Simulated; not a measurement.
Si7 (charge −3): single-point calculation

- system: Si7, charge −3, multiplicity 2
- method: UKS B3LYP5/aug-cc-pVDZ

Some settings of this run were made unusual or wrong on purpose. The geometry comes from this level: PBE-D4/def2-SVPD.

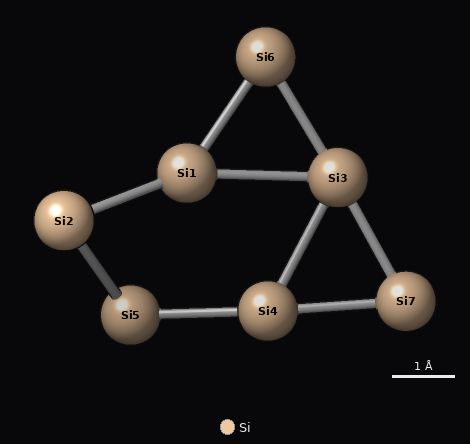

Figure 1. The structure (ball-and-stick view, seen on its broad side; atoms are numbered from 1 in the order of the input). Bond lengths as drawn: Si–Si 2.26 to 2.47 Å.

The input
```yaml
crystal:
  periodic: [false, false, false]
  atoms:
    - {symbol: Si, position_ang: [0.066827, 1.066904, -0.414146]}
    - {symbol: Si, position_ang: [0.463336, 2.636469, 1.219141]}
    - {symbol: Si, position_ang: [0.289131, -1.231805, -1.285018]}
    - {symbol: Si, position_ang: [-0.308309, -1.035060, 1.095125]}
    - {symbol: Si, position_ang: [-1.080276, 0.984369, 1.879975]}
    - {symbol: Si, position_ang: [0.476999, 0.622236, -2.627322]}
    - {symbol: Si, position_ang: [0.092302, -3.043103, 0.132234]}
basis:
  gaussian: {orbitals: aug-cc-pVDZ}
total_charge: -3
magnetization: {spin_polarized: true, initial_magnetization: 1}
hamiltonian: {xc: {name: B3LYP5}}
scf: {omitted_lower_state_checks: [starts]}
```

Hardware: 4 threads of Arm Neoverse V2, 23 GiB of memory available, shared host.

Run as:
```bash
dft run in.yaml --threads 4 --pin off --events-out ev --progress --plain --max-ram 4787MiB
```

Output
```
Functional definition: B3LYP5
  name "B3LYP5"
  cite "Stephens, Devlin, Chabalowski & Frisch, J. Phys. Chem. 98, 11623 (1994) doi:10.1021/j100096a001"
  cite "Becke, Phys. Rev. A 38, 3098 (1988) doi:10.1103/PhysRevA.38.3098"
  cite "Lee, Yang & Parr, Phys. Rev. B 37, 785 (1988) doi:10.1103/PhysRevB.37.785"
  cite "Vosko, Wilk & Nusair, Can. J. Phys. 58, 1200 (1980) doi:10.1139/p80-159"
  parameter a0 = 0.2
  parameter ax = 0.72
  parameter ac = 0.81
  exchange = (1 - a0 - ax)*slater_x + ax*b88_x + a0*exact_x
  correlation = (1 - ac)*vwn5_c + ac*lyp_c
these checks for a lower state are left out or cut short: starts
1960 factors; integrals over basis functions are off by at most 4.8e-4 eV
mean field evaluation 1: about -55099.7324 eV, gradient 4.9e1 eV
mean field evaluation 2: about -54958.8800 eV, gradient 1.4e2 eV
mean field evaluation 4: about -55122.1826 eV, gradient 2.4e1 eV
mean field evaluation 8: about -55128.1147 eV, gradient 2.1e0 eV
mean field evaluation 16: about -55128.1770 eV, gradient 4.4e-2 eV
mean field evaluation 32: about -55128.1772 eV, gradient 4.3e-4 eV
a density is far from that of the atoms, so the factors are made again for it
2005 factors; integrals over basis functions are off by at most 3.4e-4 eV
mean field -55128.17723281 eV, -2025.9231460850 hartree, gradient 3.6e-6 eV, S^2 0.782135; 0 other end points of the search recorded, 0 dependent functions left out
reference -55128.17742077 eV, -2025.9231529925 hartree; 51, 50 occupied and 138, 139 virtual orbitals, 2005 factors
Total energy: -55128.17742077 eV, -2025.9231529925 hartree
Checks for a lower state left out: starts
```

Outcome

```json
{"quantity": "outcome", "value": "converged"}
{"quantity": "total energy", "value": "−55128.1774 eV"}
{"quantity": "⟨S²⟩", "value": "0.782"}
{"quantity": "SCF solution under orbital rotations", "value": "stable"}
{"quantity": "wall time", "value": "39 s (CPU time 2.5 min)"}
{"quantity": "peak memory", "value": "1.1 GiB"}
```

Diagnosis

The input was spoiled on purpose: charge. The run converged all the same; its numbers are those of the faulty input and shouldn't be used.
